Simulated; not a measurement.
## Single-point calculation, with input and output: CH4GeO

The run: single-point calculation of CH4GeO. Method and program: RKS PBE-D4/def2-TZVPP.

The geometry comes from this level: PBE0-D4/def2-TZVP.

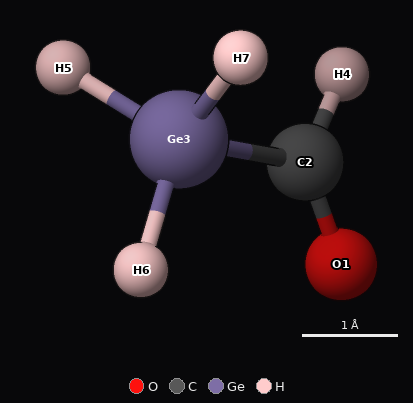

**Figure 1.** The input geometry (ball-and-stick view, seen at a tilt; atoms are numbered from 1 in the order of the input). Sticks mark near contacts. Bond lengths as drawn: C–Ge 2.01 Å, C–H 1.12 Å, C–O 1.20 Å and Ge–H 1.53 to 1.54 Å.

Input file:
```yaml
crystal:
  periodic: [false, false, false]
  atoms:
    - {symbol: O, position_ang: [-0.859567, -1.515693, 1.178434]}
    - {symbol: C, position_ang: [-0.445568, -1.096545, 0.134463]}
    - {symbol: Ge, position_ang: [0.302932, 0.752451, -0.080273]}
    - {symbol: H, position_ang: [-0.466774, -1.745284, -0.773500]}
    - {symbol: H, position_ang: [-0.529620, 1.494532, -1.139038]}
    - {symbol: H, position_ang: [0.249170, 1.474502, 1.269013]}
    - {symbol: H, position_ang: [1.749427, 0.636039, -0.589100]}
basis:
  gaussian: {orbitals: def2-TZVPP}
hamiltonian: {xc: pbe, dispersion: d4}
```

Machine: 2 threads of Arm Neoverse V2, 23 GiB of memory available, shared host.

Command:
```bash
dft run in.yaml --threads 2 --pin off --events-out ev --progress --plain --max-ram 4352MiB
```

What the program printed:
```
Functional definition: PBE
  name "PBE"
  cite "Perdew, Burke & Ernzerhof, Phys. Rev. Lett. 77, 3865 (1996) doi:10.1103/PhysRevLett.77.3865"
  parent pbe
  parameter kappa = 0.804
  parameter beta = 0.06672455060314922
  exchange = pbe_x(kappa = kappa, mu = beta*pi^2/3)
  correlation = pbe_c(beta = beta)
925 factors; their error is unknown
mean field evaluation 1: about -59650.4632 eV, gradient 5.4e1 eV
mean field evaluation 2: about -59623.6201 eV, gradient 1.2e2 eV
mean field evaluation 4: about -59655.1875 eV, gradient 1.2e1 eV
mean field evaluation 8: about -59655.4637 eV, gradient 2.0e-1 eV
mean field evaluation 16: about -59655.4467 eV, gradient 7.2e-5 eV
mean field -59655.44667495 eV, -2192.2972293903 hartree, gradient 7.2e-5 eV, S^2 0.000000; 0 other end points of the search recorded, 0 dependent functions left out
reference -59655.44671156 eV, -2192.2972307356 hartree; 25, 25 occupied and 141, 141 virtual orbitals, 925 factors
Total energy: -59655.54879128 eV, -2192.3009820962 hartree
```

Key numbers:

- outcome: converged
- total energy: −59655.5488 eV
- mean-field energy: −59655.4467 eV
- dispersion energy: −0.1021 eV
- SCF solution under orbital rotations: stable
- wall time: 1.5 s (CPU time 2.8 s)
- peak memory: 0.16 GiB
